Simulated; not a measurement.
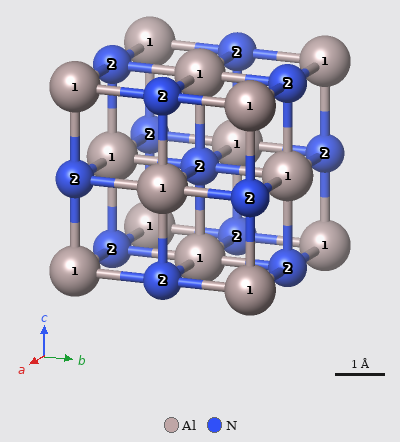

Fig. 1: The structure (ball-and-stick view of the cell 4 times as large as that of the calculation, set on its symmetry axes, seen slightly off an axis; atoms are numbered from 1 in the order of the input).

## Run report: AlN, single-point calculation

The run: single-point calculation of AlN (Fm-3m, 2 atoms in the cell). Method and program: DFT PBE, scalar-relativistic, plane waves, PAW, no spin polarisation.

The structure derives from an entry of the Crystallography Open Database. It belongs to a series of runs on one base structure; here: bands on a fine mesh, Fermi surface. Figures and captions count atoms from 1; the log counts them from 0 in places.

The input
```yaml
crystal:
  lattice:
    - [0.0, 1.9780005664, 1.9780005664]
    - [1.9780005664, 0.0, 1.9780005664]
    - [1.9780005664, 1.9780005664, 0.0]
  atoms:
    - { symbol: Al, position: [0.0, 0.0, 0.0] }
    - { symbol: "N", position: [0.5, 0.5, 0.5] }
basis:
  ecutwfc: 420
  ecutrho_ratio: 4
kpoints:
  mp_grid: { grid: [14, 14, 14] }
hamiltonian:
  xc: pbe
scf:
  occupations: { method: gaussian, width: 0.05 }
output:
  forces: true
  stress: true
  eigenvalues: true
  eigenstates:
    nscf_kmesh: { grid: [26, 26, 26] }
    de_dk: true
    e_range: [-2.5, 7.671471139922]
  write_density: true
  write_potential: true
  elf: true
  volumetric_format: npy
```

Hardware: 4 threads of Intel Xeon @ 2.50GHz (Skylake/Cascade Lake), 189 GiB of memory available, shared host.

Run as:
```bash
dft run input.yaml --threads 4 --pin off --max-ram 9216MiB --backend cpu --events-out ev --progress --plain --runs-dir out
```

What the program printed
```
Engine: dft, x86_64-unknown-linux-gnu
Pseudopotentials: kind: paw
Pseudopotential: Al, paw, valence charge 3, recommended cutoff 420 eV (normal), Al.paw
Pseudopotential: N, paw, valence charge 5, recommended cutoff 420 eV (normal), N.paw
Functional definition: PBE
  parameter kappa = 0.804
  parameter beta = 0.06672455060314922
  exchange = pbe_x(kappa = kappa, mu = beta*pi^2/3)
  correlation = pbe_c(beta = beta)
Crystal: 2 atoms, lattice volume = 15.478 Å³
Basis set: ecut = 420 eV, 307 PW (Γ), exchange–correlation on 40×40×40 points (8 copies of the dense FFT grid, shifted against one another)
Bands: 8, of which v1, the nominal top of the filled ones, is band 4 counted from 1 (3 counted from 0)
Symmetry: 48 space group operations
Space group: Fm-3m (ITA 225), of the structure as read, at distance tolerance 2.5e-5 Å
k-points: 104 of 2744
Non-local potential: Al, projectors of the file, l = 0: 2, l = 1: 2, l = 2: 1
Non-local potential: N, projectors of the file, l = 0: 2, l = 1: 2, l = 2: 1
PAW form: soft (Blöchl's): semilocal exchange-correlation on the pseudo side does not see the compensation charge
PAW one-centre angular grid: Al, 110 points (default); XC on 64 Gauss nodes
PAW one-centre angular grid: N, 110 points (default); XC on 64 Gauss nodes
Initial density: superposition of atomic densities (neutral atoms: chi_scale 0, normalization atom), corrected by the library's trained network
Initial wavefunctions: pseudopotential atomic-orbital guess
Functional: x = pbe(κ = 0.804, μ = 0.2195149727645171), c = pbe(β = 0.06672455060314922)
SCF iter   1: F=—  HF=-923.813859 eV  |F-HF|=—  |Δ(HF+E_count)|=         —  Δρ=2.03e-3  dr2=4.48e-4  ethr=1.77e-3  ⟨swp⟩=4.7  Hψ=5729  notcnv=0
preconditioner: auto → none  [insulator: Δε(μ)=5.149 eV  Ē_g=17.640 eV  σ=0.050 eV  W_gap=1.00  n_scr=0 (ndim 8)  ℏωp=26.7 eV  f_vac=0.000  D(μ)=0.00/eV (n_scr^D=0)  ε∞_Penn≈3.3]
SCF iter   2: F=—  HF=-923.813816 eV  |F-HF|=—  |Δ(HF+E_count)|=   4.38e-5  Δρ=9.50e-4  dr2=4.80e-5  ethr=5.59e-6  ⟨swp⟩=2.6  Hψ=2121  notcnv=0
SCF iter   3: F=—  HF=-923.813875 eV  |F-HF|=—  |Δ(HF+E_count)|=   5.92e-5  Δρ=4.12e-4  dr2=6.85e-6  ethr=6.01e-7  ⟨swp⟩=2.1  Hψ=1153  notcnv=0
SCF iter   4: F=—  HF=-923.813891 eV  |F-HF|=—  |Δ(HF+E_count)|=   1.66e-5  Δρ=1.63e-4  dr2=1.06e-6  ethr=8.56e-8  ⟨swp⟩=2.0  Hψ=1248  notcnv=0
SCF iter   5: F=—  HF=-923.813893 eV  |F-HF|=—  |Δ(HF+E_count)|=   1.82e-6  Δρ=3.29e-5  dr2=4.34e-8  ethr=1.32e-8  ⟨swp⟩=2.2  Hψ=1270  notcnv=0
SCF iter   6: F=—  HF=-923.813893 eV  |F-HF|=—  |Δ(HF+E_count)|=   1.05e-7  Δρ=3.56e-6  dr2=5.19e-10  ethr=5.43e-10  ⟨swp⟩=2.7  Hψ=1346  notcnv=0
SCF iter   7: F=-923.813893 eV  HF=-923.813893 eV  |F-HF|=2.16e-12  |Δ(HF+E_count)|=  9.98e-10  Δρ=1.54e-7  dr2=9.95e-13  ethr=1.00e-12  ⟨swp⟩=3.7  Hψ=3940  notcnv=0
SCF 1 converged in 7 iterations: F = -923.813893 eV  dr2 = 9.95e-13
  greatest PAW one-centre occupation: 0.789 electrons in one spin orbital (limit 2), on the N atom at site 1 (counted from 0), in its partial waves of l = 0
```

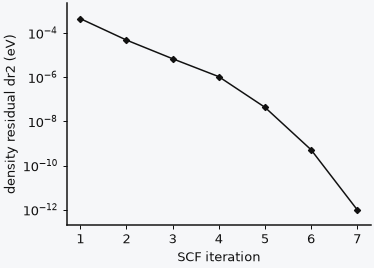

Fig. 2: Convergence of the self-consistent field: density residual dr2 against the SCF iteration. The residual falls at every step.

```
NSCF: frozen V_eff on 511 k-points
SCF converged after 7 iterations
Free energy (F): -923.813893 eV
Harris-Foulkes:  -923.813893 eV  (|F-HF|=2.16e-12)
Internal energy: -923.813893 eV  (E = F + TS)
E sigma→0 (E₀):  -923.813893 eV
Fermi energy:    14.777402 eV
--- Per-component energies (eV) ---
  E_band       = 44.561755
  E_kinetic    = 166.497178
  E_local      = -162.765667  (includes V_loc(G=0)·N_el)
  E_nonlocal   = 54.844023
  E_hartree    = 60.335175
  E_xc         = -104.190612
  E_vxc        = -111.208723  (∫ρ·V_xc dr)
  E_paw        = -595.328142  (= ΣΔE_a)
  E_vpaw       = -23.475508  (= ΣTr[D̂ρ^β])
  E_aug_tail   = 0.000098  (compensation charges beyond the density's cutoff)
  E_ewald      = -343.205946
  E_smearing   = -0.000000  (= −TS)
  E_closure    = 0.000000  (closes the sum)
  Σ components = -923.813893   (vs F -923.813893, Δ=0.00e0)
--- Forces (eV/Å), atoms counted from 1 ---
  atom   1  Al    -0.00000000    -0.00000000    -0.00000000
  atom   2  N      0.00000000    -0.00000000    -0.00000000
  max |Σ_I F_I| component: 7.17e-30 eV/Å
--- Stress (GPa, compression-positive) ---
       25.561903      -0.000000      -0.000000
       -0.000000      25.561903      -0.000000
       -0.000000      -0.000000      25.561903
  P = ⅓ Tr σ = 25.5619 GPa (255.619 kbar)
--- Band table (eV; the first three rows and the last of 104) ---
  k-point 0: bands = ["-5.9526", "12.1917", "12.1917", "12.1917", "18.8287", "24.5080", "24.5080", "24.5080"]
  k-point 1: bands = ["-5.8412", "11.6381", "12.1188", "12.1188", "19.1642", "23.9662", "24.6909", "24.6909"]
  k-point 2: bands = ["-5.5113", "10.2878", "11.9243", "11.9243", "19.7353", "23.2954", "25.0870", "25.0870"]
  k-point 103: bands = ["-1.1974", "5.6785", "6.6349", "8.1596", "20.7355", "22.1362", "24.2897", "25.6086"]
--- Fermi surface from the table of eigenstates not read: on its mesh, or on one of the eight of every second point, the electrons fill whole bands (an insulator's do; a metal wants a denser output.eigenstates.nscf_kmesh) ---
```

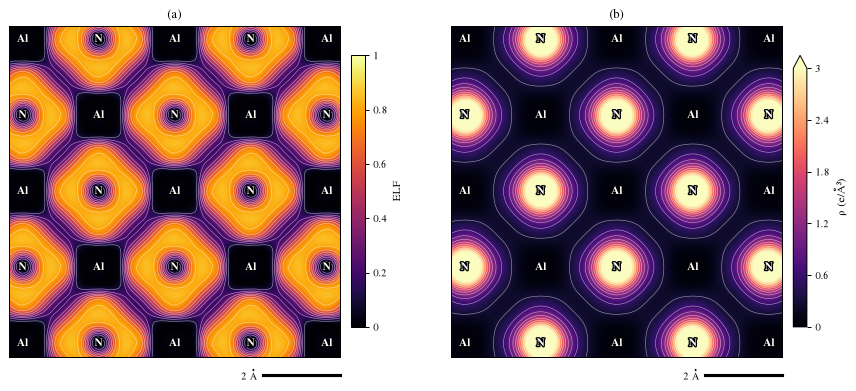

Fig. 3: (a) ELF; (b) valence charge density (pseudo) on the (010) plane of the conventional cell. Al–N (1.98 Å): ρ at the midpoint is about 0.57 e/Å³; the ELF is about 0.80 at the midpoint. Away from the nuclei the density in this plane falls to 0.22 e/Å³ at its lowest. Core electrons are frozen (PAW), so the fields are smoothed inside the atomic spheres.

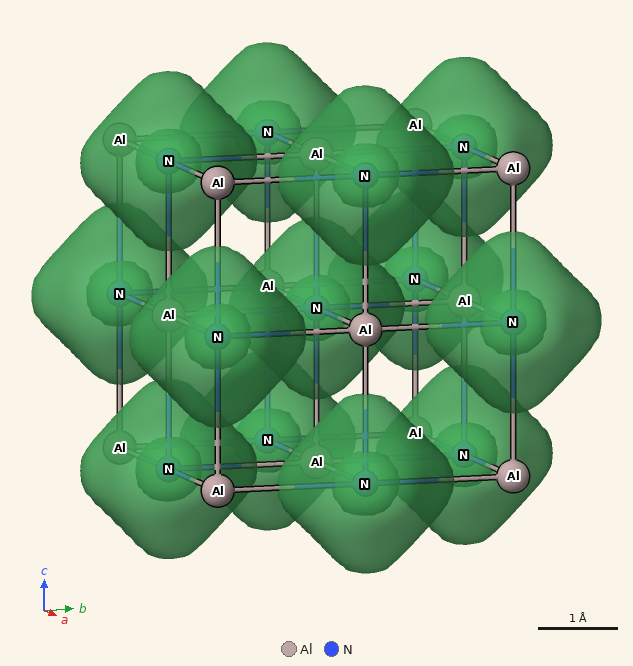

Fig. 4: Isosurface of the electron localisation function at 0.65 (green), seen slightly off an axis. Only the valence region is drawn (cores and ρ < 0.01 e/Å³ removed). Sticks mark near contacts. The outline is the cell set on symmetry axes. Profiles from the grid: Al–N (1.98 Å): the ELF is about 0.80 at the midpoint.

Results in brief

```json
{"quantity": "outcome", "value": "converged"}
{"quantity": "space group (tolerance 0.01 Å)", "value": "Fm-3m (225)"}
{"quantity": "electrons treated", "value": "8"}
{"quantity": "free energy", "value": "−923.8139 eV"}
{"quantity": "Fermi energy", "value": "14.777 eV"}
{"quantity": "gap on the k-point mesh", "value": "5.17 eV"}
{"quantity": "pressure", "value": "25.56 GPa"}
{"quantity": "largest force (length of the vector)", "value": "under 0.001 eV/Å"}
{"quantity": "wall time", "value": "2.9 s (CPU time 7.8 s)"}
{"quantity": "peak memory", "value": "0.32 GiB"}
```

Notes

The cell is under a pressure of 26 GPa at this level, so it is not at its equilibrium volume.
